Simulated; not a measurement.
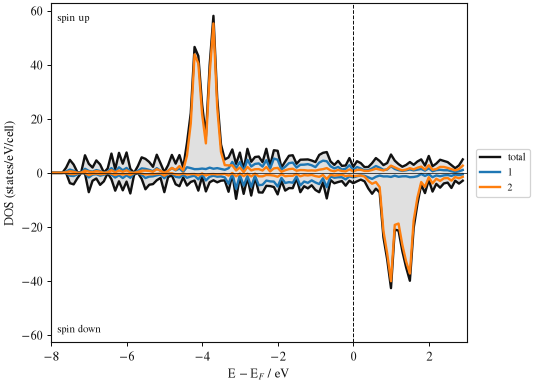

Density of states. Energies are counted from the Fermi level. The partial curves are projected on Löwdin-orthogonalised atomic shells. Spin-down states are drawn negative.

Calculation on GdRuC₂ (amorphous cell), 16 atoms in the cell.

Level of theory: DFT PBEsol, scalar-relativistic, plane waves, PAW, spin-polarised, 2×2×2 k mesh, 420 eV cutoff, Gaussian smearing of 0.05 eV.

Assign each number in the legend. The candidates: Gd, Ru.

1 is Ru; 2 is Gd.

What is the density of states at the Fermi level?

It is a metal. The density of states at the Fermi level isn't well fixed here: the k mesh is coarse, and within 0.3 eV it runs from 5.3 to 8.4 per eV and cell.

The run may have settled in a state above the lowest, so this need not be the ground state. The atoms aren't at rest in this cell (largest force 1.6 eV/Å), so the relaxed material can differ. Spin-orbit coupling is left out, which matters for Gd.

Time and hardware: the PBEsol single point behind this (16 atoms in its input) took 31 s (wall time) on 8 threads of Arm Neoverse V2, with a peak memory of 1.7 GiB. The host was shared with other jobs. The program was a development build.
